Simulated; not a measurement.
# Single-point calculation of LiAl6Cu4

- system: LiAl6Cu4 (defect cell, 11 atoms in the cell)
- method: DFT PBE, scalar-relativistic, plane waves, PAW, PAW set soft_1, no spin polarisation

The structure derives from a Materials Project entry. Figures and captions count atoms from 1; the log counts them from 0 in places.

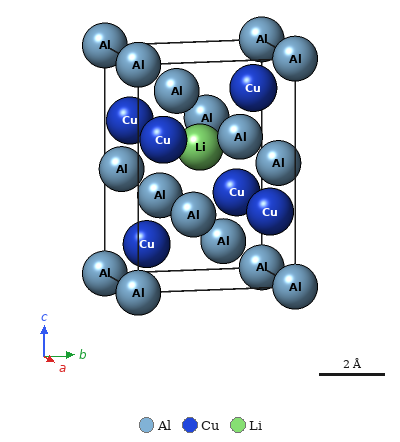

Fig. 1: The structure as given in the input (spheres-only view of the cell of the calculation, seen slightly off an axis).

**The input**
```yaml
crystal:
  lattice:
    - [-4.142510296, 0.0, 0.0]
    - [0.0, 0.0, -5.0399463015]
    - [0.0, -7.1750383035, 0.0]
  atoms:
    - { symbol: Al, position: [0.0, 0.0, 0.0] }
    - { symbol: Al, position: [0.5, 0.0, 0.5] }
    - { symbol: Al, position: [0.5, 0.6487887814, 0.1666666667] }
    - { symbol: Al, position: [0.0, 0.6487887814, 0.6666666667] }
    - { symbol: Al, position: [0.0, 0.3512112186, 0.3333333333] }
    - { symbol: Al, position: [0.5, 0.3512112186, 0.8333333333] }
    - { symbol: Cu, position: [0.5, 0.159786301, 0.1666666667] }
    - { symbol: Cu, position: [0.0, 0.159786301, 0.6666666667] }
    - { symbol: Cu, position: [0.0, 0.840213699, 0.3333333333] }
    - { symbol: Cu, position: [0.5, 0.840213699, 0.8333333333] }
    - { symbol: Li, position: [0.5, 0.4999776721, 0.5833333333] }
basis:
  ecutwfc: 420
kpoints:
  mp_grid: { grid: [8, 6, 4] }
hamiltonian:
  xc: pbe
  pseudopotentials: { kind: paw, paw: { folder: soft_1 } }
scf:
  occupations: { method: gaussian, width: 0.15 }
output:
  forces: true
  stress: true
  eigenvalues: true
  write_density: true
  write_potential: true
  elf: true
  volumetric_format: npy
```

Command:
```bash
dft run input.yaml --threads 4 --pin off --max-ram 8192MiB --backend cpu --events-out ev --progress --plain --runs-dir out
```

**Output**
```
Engine: dft, aarch64-unknown-linux-gnu
Pseudopotentials: kind: paw
Pseudopotential: Al, paw, valence charge 3, recommended cutoff 420 eV (normal), [file]
Pseudopotential: Cu, paw, valence charge 19, recommended cutoff 420 eV (normal), [file]
Pseudopotential: Li, paw, valence charge 3, recommended cutoff 420 eV (normal), [file]
Functional definition: PBE
  parameter kappa = 0.804
  parameter beta = 0.06672455060314922
  exchange = pbe_x(kappa = kappa, mu = beta*pi^2/3)
  correlation = pbe_c(beta = beta)
Crystal: 11 atoms, lattice volume = 149.801 Å³
Basis set: ecut = 420 eV, 2919 PW (Γ), exchange–correlation on 60×72×96 points (8 copies of the dense FFT grid, shifted against one another)
Bands: 60, of which v1, the nominal top of the filled ones, is band 49 counted from 1 (48 counted from 0)
Symmetry: 2 space group operations
Space group: Pm (ITA 6), of the structure as read, at distance tolerance 5.3e-5 Å
k-points: 70 of 192 (time reversal used)
Non-local potential: Al, projectors of the file, l = 0: 2, l = 1: 2, l = 2: 1
Non-local potential: Cu, projectors of the file, l = 0: 3, l = 1: 2, l = 2: 3, l = 3: 1
Non-local potential: Li, projectors of the file, l = 0: 3, l = 1: 2, l = 2: 1
PAW form: soft (Blöchl's): semilocal exchange-correlation on the pseudo side does not see the compensation charge
PAW one-centre angular grid: Al, 110 points (default); XC on 64 Gauss nodes
PAW one-centre angular grid: Cu, 590 points (default); XC on 64 Gauss nodes
PAW one-centre angular grid: Li, 110 points (default); XC on 96 Gauss nodes
Initial density: superposition of atomic densities (chi_scale 0.1, normalization cell, long waves kept (reshape's long-wave potential 0.05 eV rms))
Initial wavefunctions: pseudopotential atomic-orbital guess
Functional: x = pbe(κ = 0.804, μ = 0.2195149727645171), c = pbe(β = 0.06672455060314922)
SCF iter   1: F=—  HF=-29946.297445 eV  |F-HF|=—  |Δ(HF+E_count)|=         —  Δρ=3.56e-1  dr2=1.48e2  ethr=3.10e-3  ⟨swp⟩=10.0  Hψ=19809  notcnv=0
preconditioner: auto → Kerker (q_TF=auto, 2.538 Å⁻¹)  [metal: Δε(μ)=0.022 eV  Ē_g=6.119 eV  σ=0.150 eV  W_gap=0.08  n_scr=38 (ndim 8)  ℏωp=24.1 eV  f_vac=0.000  D(μ)=3.78/eV (n_scr^D=20)]
SCF iter   2: F=—  HF=-29934.448786 eV  |F-HF|=—  |Δ(HF+E_count)|=    1.18e1  Δρ=1.22e-1  dr2=2.44e1  ethr=3.10e-3  ⟨swp⟩=2.7  Hψ=8901  notcnv=0  defer=225
SCF iter   3: F=—  HF=-29931.652866 eV  |F-HF|=—  |Δ(HF+E_count)|=    2.80e0  Δρ=6.02e-2  dr2=6.36e0  ethr=3.10e-3  ⟨swp⟩=3.1  Hψ=7336  notcnv=0  defer=246
SCF iter   4: F=—  HF=-29930.863413 eV  |F-HF|=—  |Δ(HF+E_count)|=   7.89e-1  Δρ=1.69e-2  dr2=7.85e-1  ethr=3.10e-3  ⟨swp⟩=2.5  Hψ=6449  notcnv=0  defer=251
SCF iter   5: F=—  HF=-29930.806616 eV  |F-HF|=—  |Δ(HF+E_count)|=   5.68e-2  Δρ=1.66e-2  dr2=2.42e-1  ethr=8.09e-4  ⟨swp⟩=2.0  Hψ=6851  notcnv=0  defer=261
SCF iter   6: F=—  HF=-29930.748311 eV  |F-HF|=—  |Δ(HF+E_count)|=   5.83e-2  Δρ=2.65e-3  dr2=8.58e-3  ethr=2.49e-4  ⟨swp⟩=2.0  Hψ=5921  notcnv=0  defer=260
SCF iter   7: F=—  HF=-29930.751009 eV  |F-HF|=—  |Δ(HF+E_count)|=   2.70e-3  Δρ=1.81e-3  dr2=5.08e-3  ethr=8.84e-6  ⟨swp⟩=2.0  Hψ=6362  notcnv=0  defer=260
SCF iter   8: F=—  HF=-29930.750297 eV  |F-HF|=—  |Δ(HF+E_count)|=   7.13e-4  Δρ=1.00e-3  dr2=1.18e-3  ethr=5.24e-6  ⟨swp⟩=2.0  Hψ=5534  notcnv=0  defer=260
SCF iter   9: F=—  HF=-29930.750105 eV  |F-HF|=—  |Δ(HF+E_count)|=   1.91e-4  Δρ=3.89e-4  dr2=2.18e-4  ethr=1.21e-6  ⟨swp⟩=2.0  Hψ=5389  notcnv=0  defer=260
SCF iter  10: F=—  HF=-29930.750084 eV  |F-HF|=—  |Δ(HF+E_count)|=   2.15e-5  Δρ=4.37e-5  dr2=3.36e-6  ethr=2.25e-7  ⟨swp⟩=2.0  Hψ=5721  notcnv=0  defer=260
SCF iter  11: F=—  HF=-29930.750073 eV  |F-HF|=—  |Δ(HF+E_count)|=   1.08e-5  Δρ=3.30e-5  dr2=1.65e-6  ethr=3.46e-9  ⟨swp⟩=2.0  Hψ=6346  notcnv=0  defer=260
SCF iter  12: F=—  HF=-29930.750073 eV  |F-HF|=—  |Δ(HF+E_count)|=   2.12e-7  Δρ=3.28e-5  dr2=9.71e-7  ethr=1.70e-9  ⟨swp⟩=2.0  Hψ=7331  notcnv=0  defer=260
SCF iter  13: F=—  HF=-29930.750073 eV  |F-HF|=—  |Δ(HF+E_count)|=   7.20e-8  Δρ=1.04e-5  dr2=1.15e-7  ethr=1.00e-9  ⟨swp⟩=2.0  Hψ=7282  notcnv=0  defer=260
SCF iter  14: F=-29930.750073 eV  HF=-29930.750073 eV  |F-HF|=1.23e-8  |Δ(HF+E_count)|=   2.59e-9  Δρ=3.41e-6  dr2=3.15e-8  ethr=1.03e-10  ⟨swp⟩=14.9  Hψ=27154  notcnv=0
SCF 1 converged in 14 iterations: F = -29930.750073 eV  dr2 = 3.15e-8
  greatest PAW one-centre occupation: 1.000 electrons in one spin orbital (limit 2), on the Li atom at site 10 (counted from 0), in its partial waves of l = 0
```

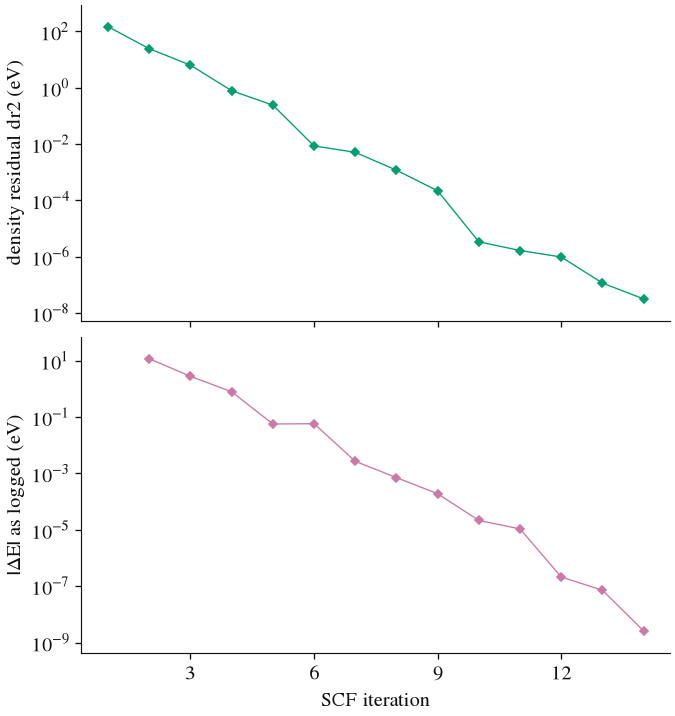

Fig. 2: Convergence of the self-consistent field: density residual dr2 and size of the energy change against the SCF iteration. The residual falls at every step.

```
SCF converged after 14 iterations
Free energy (F): -29930.750073 eV
Harris-Foulkes:  -29930.750073 eV  (|F-HF|=1.23e-8)
Internal energy: -29930.713797 eV  (E = F + TS)
E sigma→0 (E₀):  -29930.731935 eV
Entropy (-TS):   -0.036276 eV (-3.298 meV/atom)
Fermi energy:    11.298409 eV
--- Per-component energies (eV) ---
  E_band       = -1923.879881
  E_kinetic    = 1212.802363
  E_local      = -24978.408212  (includes V_loc(G=0)·N_el)
  E_nonlocal   = 3575.562406
  E_hartree    = 10896.297532
  E_xc         = -518.859761
  E_vxc        = -553.378657  (∫ρ·V_xc dr)
  E_paw        = -10083.933469  (= ΣΔE_a)
  E_vpaw       = -2973.061581  (= ΣTr[D̂ρ^β])
  E_aug_tail   = 0.004060  (compensation charges beyond the density's cutoff)
  E_ewald      = -10034.178718
  E_smearing   = -0.036276  (= −TS)
  E_closure    = 0.000000  (closes the sum)
  Σ components = -29930.750073   (vs F -29930.750073, Δ=0.00e0)
--- Forces (eV/Å), atoms counted from 1 ---
  atom   1  Al     0.00000000    -0.08397301     0.00529417
  atom   2  Al     0.00000000     0.12507342     0.02481400
  atom   3  Al     0.00000000     0.06200047    -0.04526427
  atom   4  Al     0.00000000    -0.94314214    -0.91810745
  atom   5  Al     0.00000000     0.25991660     0.13990355
  atom   6  Al     0.00000000    -3.62597902     1.44261652
  atom   7  Cu     0.00000000     0.05087450    -0.02783130
  atom   8  Cu     0.00000000     0.05329614    -0.35712301
  atom   9  Cu     0.00000000     0.00208664     0.06046534
  atom  10  Cu     0.00000000    -0.10904617     0.18333531
  atom  11  Li     0.00000000     4.20889361    -0.50811808
  max |Σ_I F_I| component: 1.52e-5 eV/Å
--- Stress (GPa, compression-positive) ---
        5.125059       0.000000       0.000000
        0.000000       9.256917      -1.971126
        0.000000      -1.971126       6.440255
  P = ⅓ Tr σ = 6.9407 GPa (69.407 kbar)
--- Band table (eV; the first three rows and the last of 70) ---
  k-point 0: bands = ["-102.9571", "-102.9245", "-102.9070", "-102.8840", "-60.3191", "-60.3175", "-60.3064", "-60.2933", "-60.2803", "-60.2718", "-60.2711", "-60.2683", "-60.2528", "-60.2447", "-60.2399", "-60.2356", "-35.4094", "0.1162", "2.5537", "3.1741", "4.7847", "5.2562", "5.3850", "6.0683", "6.0736", "6.0856", "6.4225", "6.4281", "6.4491", "6.4656", "6.7696", "6.8175", "6.8696", "6.8726", "6.8989", "7.0911", "7.1058", "7.2229", "7.2590", "7.3268", "7.4716", "7.7042", "7.8870", "8.1027", "8.5136", "10.2010", "10.7536", "10.7601", "11.0207", "11.6481", "12.2012", "12.3821", "13.4461", "13.7617", "13.9645", "14.3527", "15.2499", "15.9069", "16.1214", "16.2014"]
  k-point 1: bands = ["-102.9571", "-102.9245", "-102.9070", "-102.8840", "-60.3191", "-60.3175", "-60.3064", "-60.2933", "-60.2803", "-60.2718", "-60.2711", "-60.2683", "-60.2528", "-60.2447", "-60.2399", "-60.2356", "-35.4094", "0.2921", "1.6696", "4.2194", "4.8789", "5.2656", "5.3781", "5.9875", "6.1035", "6.1244", "6.3802", "6.4205", "6.4293", "6.4697", "6.6154", "6.7678", "6.8046", "6.8542", "6.8992", "7.0913", "7.1683", "7.2017", "7.2378", "7.2908", "7.4993", "7.7793", "8.0426", "8.2378", "8.2617", "9.4990", "10.0456", "10.8204", "11.3116", "11.8706", "12.1582", "13.1181", "14.1295", "14.3167", "14.4503", "14.5446", "14.8207", "15.2988", "15.5513", "15.5826"]
  k-point 2: bands = ["-102.9571", "-102.9245", "-102.9070", "-102.8840", "-60.3191", "-60.3175", "-60.3064", "-60.2933", "-60.2803", "-60.2718", "-60.2711", "-60.2683", "-60.2528", "-60.2447", "-60.2399", "-60.2356", "-35.4094", "0.7581", "0.8813", "5.0089", "5.0965", "5.2427", "5.2726", "5.9947", "6.0405", "6.2530", "6.3135", "6.3233", "6.3546", "6.4798", "6.5380", "6.7062", "6.7732", "6.7768", "6.8929", "7.0814", "7.1005", "7.2000", "7.2820", "7.4928", "7.5726", "7.8850", "7.9886", "8.1670", "8.2122", "8.7727", "9.3128", "11.4341", "11.5240", "12.5072", "12.7243", "12.9828", "13.4334", "14.0615", "14.5172", "14.7406", "14.9291", "15.3003", "15.3429", "15.7641"]
  k-point 69: bands = ["-102.9571", "-102.9245", "-102.9070", "-102.8840", "-60.3191", "-60.3176", "-60.3064", "-60.2933", "-60.2803", "-60.2718", "-60.2711", "-60.2685", "-60.2526", "-60.2450", "-60.2399", "-60.2354", "-35.4090", "3.6309", "3.7099", "3.8265", "3.9030", "4.0356", "4.1511", "4.8645", "4.9691", "6.0182", "6.0426", "6.4806", "6.5082", "6.5297", "6.5314", "6.7198", "6.7337", "6.7666", "6.7822", "6.7941", "6.8084", "7.0729", "7.1081", "7.1499", "7.2019", "7.2058", "7.2616", "7.8049", "7.8246", "9.3447", "9.5169", "10.4689", "10.8556", "11.6303", "11.7193", "11.9069", "12.0998", "15.7868", "15.9434", "16.2401", "16.3097", "16.4291", "16.4802", "16.5748"]
```

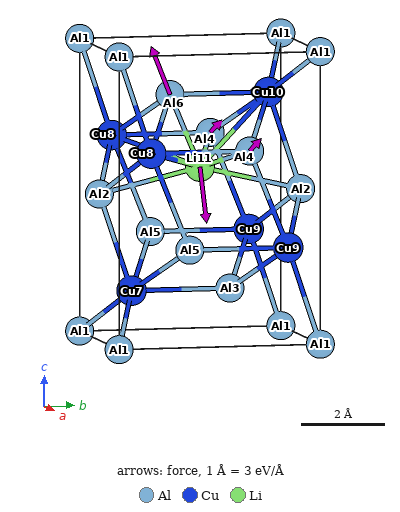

Fig. 3: Forces on the atoms as pink arrows (ball-and-stick view of the cell of the calculation, seen slightly off an axis; atoms are numbered from 1 in the order of the input); the smallest are left out. The largest act on Li11 (4.24 eV/Å); Al6 (3.90 eV/Å); Al4 (1.32 eV/Å). The geometry is not a stationary point of this energy.

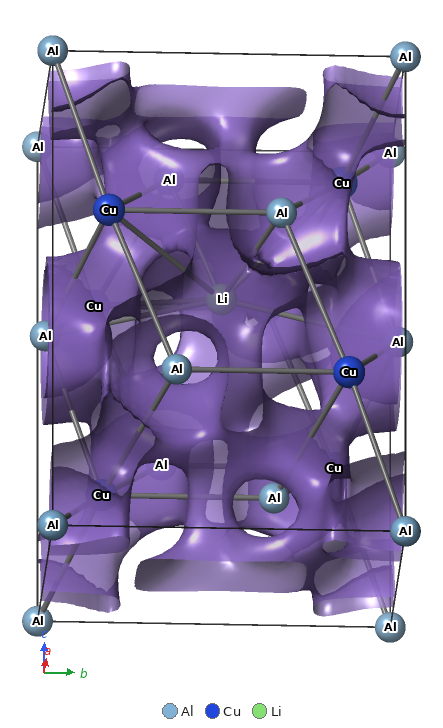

Fig. 4: Isosurface of the electron localisation function at 0.5 (purple), seen at an oblique angle. Core shells and regions of very low density are left out. Sticks mark near contacts. The outline is the calculation cell. Values along the shortest contacts: Li–Al (1.94 Å): the ELF is about 0.35 at the midpoint (no shared electron pair). Al–Cu (2.46 Å): the ELF is about 0.50 at the midpoint; no shared electron pair. In a PAW calculation such maps are meaningful between the atoms, not at the nuclei.

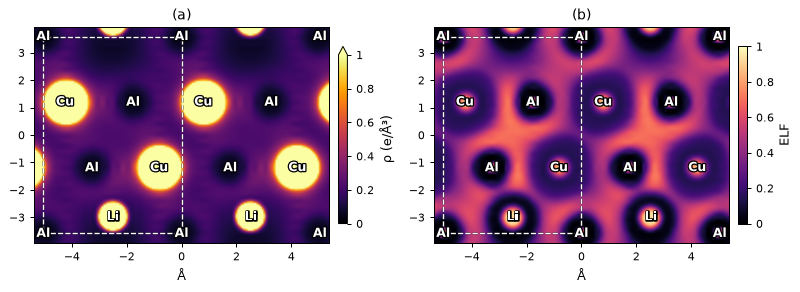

Fig. 5: (a) valence pseudo-density; (b) electron localisation function on the (100) plane of the calculation cell. Atoms in the plane: Al, Cu and Li. Li–Al (1.94 Å): ρ is about 0.24 e/Å³ halfway; the ELF is about 0.35 at the midpoint (no shared electron pair). Al–Cu (2.46 Å): ρ is about 0.32 e/Å³ halfway; the ELF is about 0.50 at the midpoint (no localised pair between them). Li–Cu (2.48 Å): ρ is about 0.27 e/Å³ halfway; the ELF is about 0.35 at the midpoint (no shared electron pair). Al–Cu (2.52 Å): the density is about 0.28 e/Å³ at the midpoint; the ELF is about 0.45 at the midpoint (no shared electron pair). Al–Cu (2.58 Å): the density is about 0.25 e/Å³ at the midpoint; the ELF is about 0.40 at the midpoint (no localised pair between them). Away from the nuclei the density in this plane falls to 0.07 e/Å³ at its lowest. The strong features right at Cu and Li lie inside the PAW spheres (semicore, d or f shells) and say nothing about bonding.

**Summary**

| quantity | value |
| --- | --- |
| outcome | converged |
| electrons treated | 97 |
| free energy | −29930.7501 eV |
| Fermi energy | 11.298 eV |
| gap on the k-point mesh | none (metallic) |
| pressure | 6.94 GPa |
| largest force (length of the vector) | 4.239 eV/Å |
| hardware | 4 threads of Arm Neoverse V2, 24 GiB of memory available, shared host |
| wall time | 27 s (CPU time 1.8 min) |
| peak memory | 0.75 GiB |
